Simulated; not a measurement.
# B (R-3m): V_B (site 2), q = −2

One charge state (−2) of a vacancy in B (R-3m), run in a cell of 96 host atoms with 1 B taken out.

Calculated with an electronic-structure code; plane-wave PAW DFT, PBEsol; relaxation and single points of a defect supercell at fixed charge in a uniform background.

### Step 1. Set-up

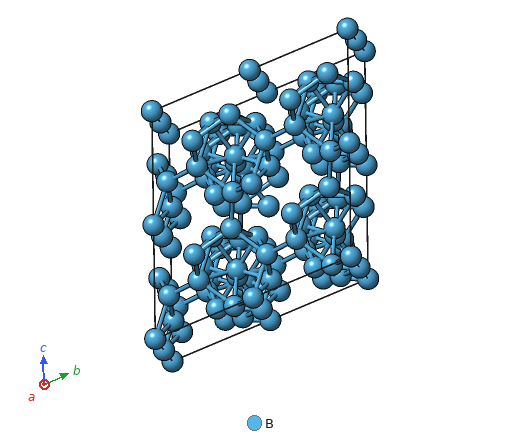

The cell as given, slightly off an axis (boron blue). Bonds to atoms that aren't drawn are left out. Some periodic images of atoms are drawn too.

The cell holds 95 atoms: 95 B. Its edges and angles: a = 10.057 Å, b = 10.057 Å, c = 10.057 Å, α = 58.0°, β = 58.0°, γ = 58.0°. It derives from B (space group R-3m). Nearest the centre at fractional (0.611, 0.611, 0.315): B58 at 1.77 Å, B35 at 1.77 Å, B74 at 1.79 Å, B29 at 1.79 Å, B52 at 1.79 Å, B80 at 1.99 Å, B79 at 1.99 Å, B36 at 2.67 Å. The cell carries charge −2.

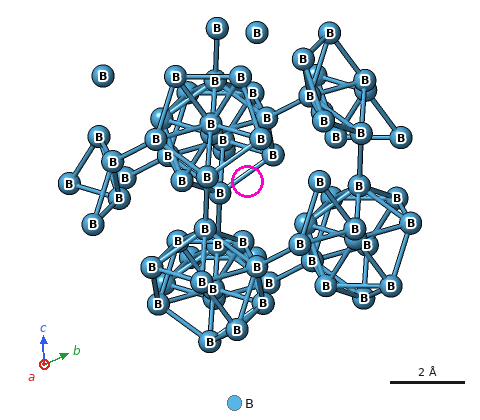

The atoms within 5 Å of the centre. A ring marks the centre wherever it is empty. Bonds to atoms that aren't drawn are left out.

The host's dielectric constants go in as inputs: (10.40, 10.40, 7.74) for the electrons alone, (10.58, 10.58, 7.78) with the ions, from a response run on this crystal (DFPT, PBEsol) at that run's own cell.

The cell's shortest repeat is 9.8 Å.

Spin is on, and the cell's moment is fixed at 1 μB.

### Step 2. Relaxing the atoms, PBEsol

Random displacements of about 0.05 Å break the site symmetry at the start, so that the relaxation can reach a distorted minimum if there is one. Forces are taken at one point at (¼, ¼, ¼). The cell holds 2 electrons more than the neutral one, with a uniform background that keeps it neutral on the whole. The electron count is odd, so at least one spin is unpaired; this run locks the moment at 1 μB.

qm2_M1.relax/input.yaml reads:

```yaml
crystal:
  lattice:
    - [2.43814393, 1.40766305, 4.16643309]
    - [-2.43814393, 1.40766305, 4.16643309]
    - [0.0, -2.8153261, 4.16643309]
  atoms:
    - { symbol: B, position: [0.01061714, 0.65382302, 0.01061714] }
    - { symbol: B, position: [0.01061714, 0.01061714, 0.65382302] }
    - { symbol: B, position: [0.65382302, 0.01061714, 0.01061714] }
    - { symbol: B, position: [0.34617698, 0.98938286, 0.98938286] }
    - { symbol: B, position: [0.98938286, 0.34617698, 0.98938286] }
    - { symbol: B, position: [0.98938286, 0.98938286, 0.34617698] }
    - { symbol: B, position: [0.22158835, 0.62980812, 0.22158835] }
    - { symbol: B, position: [0.22158835, 0.22158835, 0.62980812] }
    - { symbol: B, position: [0.62980812, 0.22158835, 0.22158835] }
    - { symbol: B, position: [0.37019188, 0.77841165, 0.77841165] }
    - { symbol: B, position: [0.77841165, 0.37019188, 0.77841165] }
    - { symbol: B, position: [0.77841165, 0.77841165, 0.37019188] }
  supercell: [2, 2, 2]
  defects: [{ vacancy: 79 }]
total_charge: -2
basis:
  ecutwfc: 420
  xc_grid: 2
hamiltonian:
  xc: pbesol
  pseudopotentials: { kind: paw, paw: { folder: soft_1 }, xc_functional: pbe }
kpoints:
  mp_grid: { grid: [1, 1, 1], shift: [0.25, 0.25, 0.25] }
magnetization:
  spin_polarized: true
  initial_magnetization: 1
  spin_locking: { lock_magnetization: hard }
scf:
  occupations: { method: fixed }
  max_iter: 80
output:
  forces: true
  charged_corrections: { epsilon: [10.4, 10.4, 7.74], static_epsilon: [10.58, 10.58, 7.78] }
relax:
  f_tol: 0.02
  max_steps: 80
  random_displacement: { amplitude: 0.05, seed: 3871 }
checkpoint:
  write: "../qm2_M1.relax.run"
  compress: false
  write_wavefunctions: true
  write_every: 100000
```

Command:

```bash
$ dft run input.yaml --threads 4 --pin off --max-ram 7536MiB --backend cpu --events-out ev --progress --plain --runs-dir out
```

Numbers of over 12 decimals in the logs are rounded to 6 here.

Output:

```text
[... repeated set-up lines and file paths are left out, and long positions are rounded to six places ...]
Engine: dft, x86_64-unknown-linux-gnu
Pseudopotentials: kind: paw
Pseudopotential: B, paw, valence charge 3, recommended cutoff 420 eV (normal), soft_1/B.paw
Functional definition: PBEsol
  exchange = pbesol_x
  correlation = pbesol_c
Crystal: 95 atoms, lattice volume = 686.379 Å³
Basis set: ecut = 420 eV, 13449 PW (Γ), exchange–correlation on 144×144×144 points (8 copies of the dense FFT grid, shifted against one another)
Bands: 239, of which v1, the nominal top of the filled ones, is band 144 counted from 1 (143 counted from 0)
Symmetry: 1 space group operations
k-points: 1
Non-local potential: B, projectors of the file, l = 0: 2, l = 1: 2, l = 2: 1
PAW form: soft (Blöchl's): semilocal exchange-correlation on the pseudo side does not see the compensation charge
PAW frozen core: B, regenerated for the run's functional, and the local potential with it (the file was generated under x = pbe(κ = 0.804, μ = 0.219515), c = pbe(β = 0.066725))
PAW one-centre angular grid: B, 110 points (default); XC on 64 Gauss nodes
Initial density: superposition of atomic densities (chi_scale 0.1, normalization cell)
Starting moments: Σ|m| = 1 μB on 95 of 95 sites
Initial wavefunctions: pseudopotential atomic-orbital guess
Functional: x = pbesol(κ = 0.804, μ = 0.123457), c = pbesol(β = 0.046)
SCF iter   1: F=—  HF=-14511.297931 eV  |F-HF|=—  |Δ(HF+E_count)|=         —  Δρ=4.73e-2 (↑4.73e-2 ↓4.71e-2)  dr2=9.27e1  dr2_m=3.06e-2  M=1.000 μB ∫|m|=1.001 μB  β_m=0.30  ethr=3.10e-3  ⟨swp⟩=5.0  Hψ=1968  notcnv=0  defer=182
preconditioner: auto → Resta (q_TF=auto, 2.359 Å⁻¹)  ε∞=4.5  [insulator: Δε(μ)=0.579 eV  Ē_g=12.886 eV  n_scr=168 (ndim 8)  ℏωp=24.0 eV  f_vac=0.000  ε∞_Penn≈4.5]
spin=Collinear: Resta preconditioning applied to the charge; magnetization (m = ρ↑ − ρ↓) channel mixes plain (no charge-response kernel on spin).
SCF iter   2: F=—  HF=-14494.205473 eV  |F-HF|=—  |Δ(HF+E_count)|=    1.71e1  Δρ=3.33e-2 (↑3.33e-2 ↓3.32e-2)  dr2=4.41e1  dr2_m=1.83e-2  M=1.000 μB ∫|m|=1.012 μB  β_m=0.64  ethr=3.10e-3  ⟨swp⟩=2.0  Hψ=705  notcnv=0  defer=177
SCF iter   3: F=—  HF=-14478.350983 eV  |F-HF|=—  |Δ(HF+E_count)|=    1.59e1  Δρ=3.98e-3 (↑3.98e-3 ↓3.91e-3)  dr2=6.10e-1  dr2_m=6.48e-4  M=1.000 μB ∫|m|=1.092 μB  β_m=0.76  ethr=3.10e-3  ⟨swp⟩=3.0  Hψ=612  notcnv=0  defer=182
SCF iter   4: F=—  HF=-14478.216950 eV  |F-HF|=—  |Δ(HF+E_count)|=   1.34e-1  Δρ=1.13e-3 (↑1.13e-3 ↓1.13e-3)  dr2=7.04e-2  dr2_m=2.14e-5  M=1.000 μB ∫|m|=1.106 μB  β_m=0.81  ethr=2.12e-4  ⟨swp⟩=2.0  Hψ=703  notcnv=0  defer=187
SCF iter   5: F=—  HF=-14478.221617 eV  |F-HF|=—  |Δ(HF+E_count)|=   4.67e-3  Δρ=4.28e-4 (↑4.04e-4 ↓4.28e-4)  dr2=1.21e-2  dr2_m=1.64e-5  M=1.000 μB ∫|m|=1.111 μB  β_m=0.86  ethr=2.45e-5  ⟨swp⟩=2.0  Hψ=567  notcnv=0  defer=187
SCF iter   6: F=—  HF=-14478.223479 eV  |F-HF|=—  |Δ(HF+E_count)|=   1.86e-3  Δρ=1.40e-4 (↑1.39e-4 ↓1.40e-4)  dr2=1.00e-3  dr2_m=1.27e-6  M=1.000 μB ∫|m|=1.111 μB  β_m=0.93  ethr=4.22e-6  ⟨swp⟩=2.0  Hψ=457  notcnv=0  defer=187
SCF iter   7: F=—  HF=-14478.224017 eV  |F-HF|=—  |Δ(HF+E_count)|=   5.38e-4  Δρ=3.86e-5 (↑3.80e-5 ↓3.86e-5)  dr2=1.05e-4  dr2_m=8.75e-8  M=1.000 μB ∫|m|=1.111 μB  β_m=0.90  ethr=3.48e-7  ⟨swp⟩=2.0  Hψ=511  notcnv=0  defer=176
SCF iter   8: F=-14478.224034 eV  HF=-14478.224036 eV  |F-HF|=1.62e-6  |Δ(HF+E_count)|=   1.88e-5  Δρ=1.16e-5 (↑1.14e-5 ↓1.16e-5)  dr2=7.35e-6  dr2_m=3.71e-9  M=1.000 μB ∫|m|=1.111 μB  ethr=3.48e-9  ⟨swp⟩=2.0  Hψ=1460  notcnv=0
SCF 1 converged in 8 iterations: F = -14478.224034 eV  dr2 = 7.35e-6
  greatest PAW one-centre occupation: 0.560 electrons in one spin orbital (limit 2), on the B atom at site 88 (counted from 0), in its partial waves of l = 0
relax step   1: F+E_penalty+E_count = -14478.22403408 eV  Δ(F+E_penalty+E_count) = +0.000e0 eV  max|allowed force component| = 2.127e0 eV/Å  Δτ_max = 0.0000 Å  (8 SCF iters, dr2 threshold 1.00e-5 eV, accepted)
[... the SCF cycles and remarks between the steps are left out from here to the last step ...]
relax step   2: F+E_penalty+E_count = -14480.44996643 eV  Δ(F+E_penalty+E_count) = -2.226e0 eV  max|allowed force component| = 1.078e0 eV/Å  Δτ_max = 0.0840 Å  (5 SCF iters, dr2 threshold 1.00e-4 eV, accepted)
relax step   3: F+E_penalty+E_count = -14481.18624314 eV  Δ(F+E_penalty+E_count) = -7.363e-1 eV  max|allowed force component| = 1.356e0 eV/Å  Δτ_max = 0.2000 Å  (6 SCF iters, dr2 threshold 7.26e-5 eV, accepted)
relax step   4: F+E_penalty+E_count = -14481.38969583 eV  Δ(F+E_penalty+E_count) = -2.035e-1 eV  max|allowed force component| = 1.927e-1 eV/Å  Δτ_max = 0.0743 Å  (5 SCF iters, dr2 threshold 1.00e-4 eV, accepted)
relax step   5: F+E_penalty+E_count = -14481.40340529 eV  Δ(F+E_penalty+E_count) = -1.371e-2 eV  max|allowed force component| = 6.219e-2 eV/Å  Δτ_max = 0.0132 Å  (6 SCF iters, dr2 threshold 2.32e-6 eV, accepted)
relax step   6: F+E_penalty+E_count = -14481.40609681 eV  Δ(F+E_penalty+E_count) = -2.692e-3 eV  max|allowed force component| = 3.004e-2 eV/Å  Δτ_max = 0.0059 Å  (6 SCF iters, accepted)
SCF iter   1: F=—  HF=-14481.406344 eV  |F-HF|=—  |Δ(HF+E_count)|=         —  Δρ=1.15e-4 (↑1.09e-4 ↓1.15e-4)  dr2=3.85e-4  dr2_m=1.82e-6  M=1.000 μB ∫|m|=1.111 μB  β_m=0.30  ethr=1.22e-6  ⟨swp⟩=4.0  Hψ=893  notcnv=0  defer=187
SCF iter   2: F=—  HF=-14481.406275 eV  |F-HF|=—  |Δ(HF+E_count)|=   6.84e-5  Δρ=7.85e-5 (↑7.43e-5 ↓7.85e-5)  dr2=1.57e-4  dr2_m=9.30e-7  M=1.000 μB ∫|m|=1.111 μB  β_m=0.58  ethr=1.34e-7  ⟨swp⟩=1.0  Hψ=494  notcnv=0  defer=176
SCF iter   3: F=—  HF=-14481.406209 eV  |F-HF|=—  |Δ(HF+E_count)|=   6.62e-5  Δρ=1.01e-5 (↑1.00e-5 ↓1.01e-5)  dr2=2.09e-6  dr2_m=3.70e-8  M=1.000 μB ∫|m|=1.111 μB  β_m=0.66  ethr=5.46e-8  ⟨swp⟩=2.0  Hψ=575  notcnv=0  defer=176
SCF iter   4: F=—  HF=-14481.406409 eV  |F-HF|=—  |Δ(HF+E_count)|=   2.00e-4  Δρ=1.93e-6 (↑1.92e-6 ↓1.93e-6)  dr2=9.77e-8  dr2_m=3.74e-9  M=1.000 μB ∫|m|=1.111 μB  β_m=0.73  ethr=3.48e-11  ⟨swp⟩=3.0  Hψ=1504  notcnv=0
iter 5 did not close the SCF: its close was put off for a magnetic moment that had not settled (scf_convergence_deferred on its scf_iter line)
SCF iter   5: F=-14481.406409 eV  HF=-14481.406409 eV  |F-HF|=8.28e-10  |Δ(HF+E_count)|=   1.30e-9  Δρ=6.26e-7 (↑6.26e-7 ↓6.06e-7)  dr2=8.24e-9  dr2_m=5.00e-10  M=1.000 μB ∫|m|=1.111 μB  β_m=0.86  ethr=3.41e-11  ⟨swp⟩=2.0  Hψ=1026  notcnv=0
SCF iter   6: F=-14481.406409 eV  HF=-14481.406409 eV  |F-HF|=4.44e-10  |Δ(HF+E_count)|=   2.61e-9  Δρ=1.42e-7 (↑1.36e-7 ↓1.42e-7)  dr2=1.10e-9  dr2_m=2.62e-11  M=1.000 μB ∫|m|=1.111 μB  ethr=2.87e-12  ⟨swp⟩=1.0  Hψ=1011  notcnv=0
SCF 7 converged in 6 iterations: F = -14481.406409 eV  dr2 = 1.10e-9
relax step   7: F+E_penalty+E_count = -14481.40640898 eV  Δ(F+E_penalty+E_count) = -3.122e-4 eV  max|allowed force component| = 6.501e-3 eV/Å  Δτ_max = 0.0023 Å  (6 SCF iters, accepted)
NSCF: frozen V_eff on 1 k-points
the band table was solved once a step of the walk had ended and its energy, with any forces and stress, was formed, with the checks that follow a solve (2564 applications of the Hamiltonian). They found nothing against the state; [...]
SCF converged after 6 iterations
Stability checked in part: among states of this total moment the steps that led to this state did not find it unstable. No probe was made; neither looks for a lower state of another moment (fixed_total_moment; see scf.lower_state_search)
Magnetization: 1.0000 μB (144.0000 up, 143.0000 down)
Absolute magnetization: 1.1135 μB (∫|ρ↑−ρ↓|, with the PAW one-centre terms)
Spin contamination: 0.0014 ħ² per cell (⟨S²⟩ above its minimum at these occupations)
Per-site moments (μB) at R_I (Å): [(0.00519391, 0.691113), (-0.00163465, 0.687451), (0.00521421, 0.691038), [... 92 left out ...]
Free energy (F): -14481.406409 eV
Harris-Foulkes:  -14481.406409 eV  (|F-HF|=4.44e-10)
Internal energy: -14481.406409 eV  (E = F + TS)
E sigma→0 (E₀):  -14481.406409 eV
Fermi energy:    9.852703 (↑ 9.852703, ↓ 9.287733) eV
--- Per-component energies (eV) ---
  E_band       = 735.295056
  E_kinetic    = 4817.235907
  E_local      = -2647.943552  (includes V_loc(G=0)·N_el)
  E_nonlocal   = 750.805592
  E_hartree    = 891.520967
  E_xc         = -3144.204210
  E_vxc        = -3717.395189  (∫ρ·V_xc dr)
  E_paw        = -7131.139988  (= ΣΔE_a)
  E_vpaw       = -250.450268  (= ΣTr[D̂ρ^β])
  E_aug_tail   = 0.000647  (compensation charges beyond the density's cutoff)
  E_ewald      = -8019.079310
  E_core_change = 1.397536  (= ΣΔE_core)
  E_smearing   = -0.000000  (= −TS)
  E_closure    = -0.000000  (closes the sum)
  E_deformation_potential = -37.609887  (in the stress; not in F)
  Σ components = -14481.406409   (vs F -14481.406409, Δ=0.00e0)
--- Forces (eV/Å), atoms counted from 1 ---
  atom   1  B      0.00128658     0.00478655    -0.00301581
  atom   2  B     -0.00090254     0.00012649    -0.00122482
  [... 26 atoms left out ...]
  atom  29  B     -0.00087749     0.00222853     0.00025152
  [... 5 atoms left out ...]
  atom  35  B      0.00542306    -0.00041043     0.00115437
  atom  36  B     -0.00010269    -0.00012422    -0.00039888
  [... 15 atoms left out ...]
  atom  52  B      0.00294915     0.00210728    -0.00078913
  [... 5 atoms left out ...]
  atom  58  B     -0.00430897    -0.00334333     0.00294630
  [... 1 atom left out ...]
  atom  60  B     -0.00028971    -0.00537896     0.00197235
  atom  61  B      0.00247558     0.00245709     0.00399949
  [... 12 atoms left out ...]
  atom  74  B     -0.00639050     0.00368282    -0.00271542
  [... 4 atoms left out ...]
  atom  79  B     -0.00424704     0.00146382     0.00093531
  atom  80  B      0.00500974     0.00215996     0.00018631
  [... 15 atoms left out ...]
  max |Σ_I F_I| component: 8.91e-6 eV/Å
--- Charged-cell corrections in eV (Makov–Payne, q = -2.000 e, ε = [10.580, 10.580, 7.780]) ---
  F (periodic)     = -14481.406409  (uncorrected; the corrections below are reported, never added to it)
  E_corr1          = +0.980659  (monopole, q²α_M/2ε̄L, of the cell on which ε is isotropic)
  F Makov-Payne    = -14480.425750  (F + E_corr1; no measured alignment; for a localised charge, not one spread in a band: unchecked)
  no potential alignment in this run, which stands beside a crystal: run the host's input off dft write-host-input, and read the two finished runs by dft place-levels (neither reads a slab, a wire or a sheet, whose cell leaves a vacuum)
--- Band table (eV) ---
  k-point 0 ↑: bands = ["-7.2668", "-6.7645", "-6.4752", "-6.4592", [... 231 left out ...] "18.6644", "18.6825", "18.7356", "18.7391"]
  k-point 0 ↓: bands = ["-7.2612", "-6.7370", "-6.4743", "-6.4558", [... 231 left out ...] "18.6808", "18.6958", "18.7518", "18.7541"]
--- Relaxed structure (7 steps of the walk, 7 accepted, 0 SCFs on fresh bases) ---
  F+E_penalty+E_count = -14481.40640898 eV   max|allowed force component| = 6.501e-3 eV/Å
  atoms:
    - { symbol: B, position: [-0.000778, 0.329781, 0.009656] }
    - { symbol: B, position: [0.004932, 0.005838, 0.326116] }
    [... 26 atoms left out ...]
    - { symbol: B, position: [0.490231, 0.669489, 0.502600] }
    [... 5 atoms left out ...]
    - { symbol: B, position: [0.392285, 0.683706, 0.388923] }
    - { symbol: B, position: [0.404022, 0.871097, 0.190572] }
    [... 15 atoms left out ...]
    - { symbol: B, position: [0.668577, 0.491179, 0.502535] }
    [... 5 atoms left out ...]
    - { symbol: B, position: [0.682936, 0.393003, 0.388874] }
    [... 1 atom left out ...]
    - { symbol: B, position: [0.870237, 0.404952, 0.190483] }
    - { symbol: B, position: [0.504314, 0.327730, 0.504757] }
    [... 12 atoms left out ...]
    - { symbol: B, position: [0.503549, 0.504187, 0.328739] }
    [... 4 atoms left out ...]
    - { symbol: B, position: [0.628531, 0.807048, 0.102536] }
    - { symbol: B, position: [0.806211, 0.629441, 0.102479] }
    [... 15 atoms left out ...]
```

Wall time 42 s (4 threads of AMD EPYC 9B45 (Zen 5), shared host); peak memory 2.1 GiB.

The steps of the relaxation:

```csv
step,energy less that of the first step (eV),largest force component (eV/Å)
1,0.0000,2.1269
2,-2.2259,1.0777
3,-2.9622,1.3558
4,-3.1657,0.1927
5,-3.1794,0.0622
6,-3.1821,0.0300
7,-3.1824,0.0065
```

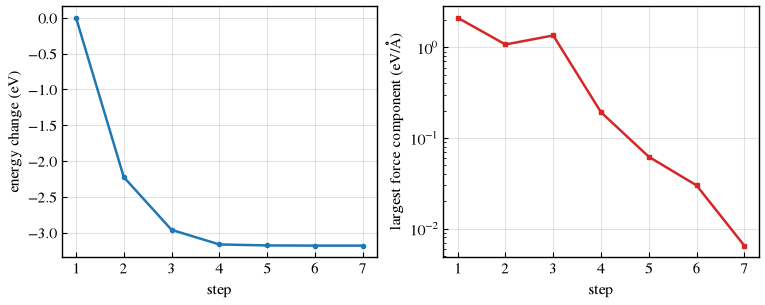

Energy and largest force along the relaxation.

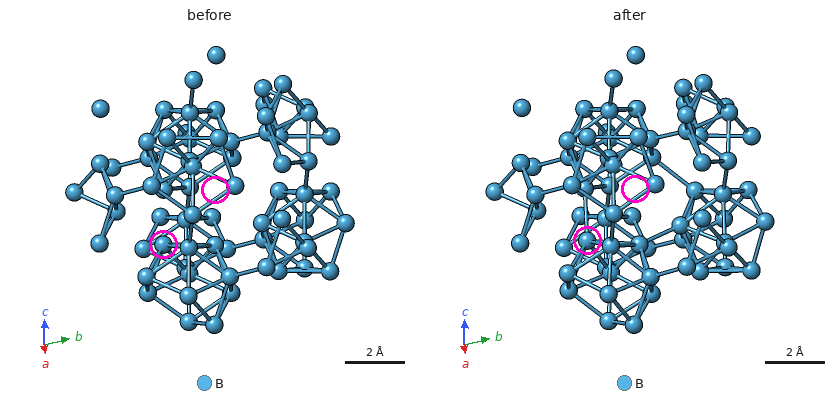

Before and after: the atoms that start within 5 Å of the centre. B60, which moves most, is ringed if it is among them. A ring with no atom in it marks the empty centre. Bonds to atoms that aren't drawn are left out.

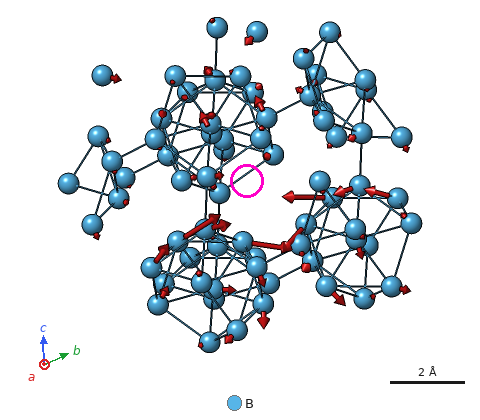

Displacements in the relaxation from the typed sites near the centre, exaggerated, the mean shift taken out; the longest in the cell stands for 0.17 Å. A ring marks the centre wherever it is empty. Bonds to atoms that aren't drawn are left out.

The atoms that moved most (Å, from the sites as typed, ahead of the random displacement, the mean shift of all atoms taken out):

| atom | dx | dy | dz | length |
| --- | --- | --- | --- | --- |
| B60 | -0.165 | -0.039 | 0.021 | 0.171 |
| B36 | 0.165 | -0.040 | 0.021 | 0.171 |
| B80 | -0.129 | 0.075 | 0.016 | 0.150 |
| B79 | 0.129 | 0.075 | 0.016 | 0.150 |
| B7 | -0.082 | -0.055 | 0.002 | 0.099 |
| B9 | 0.082 | -0.054 | 0.002 | 0.098 |
| B30 | 0.081 | 0.002 | -0.006 | 0.081 |
| B54 | -0.080 | 0.002 | -0.006 | 0.081 |

The largest force component ends at 0.0065 eV/Å, within the tolerance of 0.02 eV/Å. The energy fell by 3.18 eV, counted from the randomly displaced start.

Neighbours of the ideal centre at the end:

```
atom  distance (Å)
 B58         1.743
 B35         1.749
 B74         1.800
 B52         1.833
 B29         1.838
 B80         1.995
 B79         1.998
 B60         2.494
 B36         2.502
```

Among the atoms that came to bonding distance: B79–B80 1.73 Å (from 1.99).

### Step 3. Single point on the relaxed structure

Defect states can disperse in a cell of this size, so the energy is taken again at a 2×2×2 shifted mesh, on the relaxed structure. This run also reports how far each state near the gap is spread, and the spin density at the nuclei.

The sampling is now a 2×2×2 shifted mesh.

qm2_M1.point/input.yaml reads:

```yaml
crystal:
  checkpoint: "../qm2_M1.relax.run"
  host: checkpoint
total_charge: -2
basis:
  ecutwfc: 420
  xc_grid: 2
hamiltonian:
  xc: pbesol
  pseudopotentials: { kind: paw, paw: { folder: soft_1 }, xc_functional: pbe }
kpoints:
  mp_grid: { grid: [2, 2, 2], shift: [0.5, 0.5, 0.5] }
magnetization:
  spin_polarized: true
  initial_magnetization: 1
  spin_locking: { lock_magnetization: hard }
scf:
  occupations: { method: fermi_dirac, width: 0.01 }
  max_iter: 80
output:
  forces: true
  eigenvalues: true
  charged_corrections:
    epsilon: [10.4, 10.4, 7.74]
    static_epsilon: [10.58, 10.58, 7.78]
    defect_position: [0.610794, 0.610794, 0.314904]
  eigenstates: { localisation: true }
  populations: true
  efg: {}
checkpoint:
  read: "../qm2_M1.relax.run"
  write: "../qm2_M1.point.run"
  compress: false
  write_wavefunctions: false
  write_every: 100000
```

Output:

```text
Error: inconsistent input (output.charged_corrections.static_epsilon): in a host of one element the moves of its sublattices along the charge's field cancel in the sum by which one of two constants is taken: a run that moves no atom types one constant, with [...]
```

It took 0.1 s on 4 threads; peak memory 0.095 GiB.

The input was rejected at the start.

The program's message: “Error: inconsistent input (output.charged_corrections.static_epsilon): in a host of one element the moves of its sublattices along the charge's field cancel in the sum by which one of two constants is …”

### Step 4. Summary of results

```yaml
charge: −2
total_moment: 1.00 μB, locked in the input
energy_gained_in_the_first_finished_relaxation_of_this_state_as_set_up: 3.18 eV, from the randomly displaced start
largest_displacement_from_the_ideal_sites: 0.17 Å
atoms_nearest_to_the_centre: B 1.74, B 1.75, B 1.80, B 1.83, B 1.84, B 1.99, B 2.00 Å
```

What this shows: At charge −2 the cell relaxes by 3.18 eV from its start (a figure that depends in part on that start) in its first finished relaxation; after the last one (PBEsol) atoms stand up to 0.17 Å from the ideal sites. The energy fell by 3.182 eV from the randomly displaced start; against the sites as typed, B60 ends farthest off, by 0.17 Å, once the mean shift is taken out. The character of the states at the filling edge was not obtained, because no run with that analysis finished for this charge. What this leaves open: one k-point off the zone centre stands for the whole zone; PBEsol makes the gap too small and tends to spread out bound carriers.

[Logs are printed without paths, hosts, clocks, repeated set-up lines and the standing remarks that a program may print on its own settings, such as how far it seeks lower states.]

[Hosts, paths, dates, database ids (printed as entryN), source tags and the programs' standing remarks are cut or masked in the printed files.]

[A defect's name tells the site on which it was built; relaxed atoms can leave that site.]

[For some hosts the program warned that the k-mesh of the response run may be too coarse for force constants and the static dielectric constant; such warnings are not shown here.]
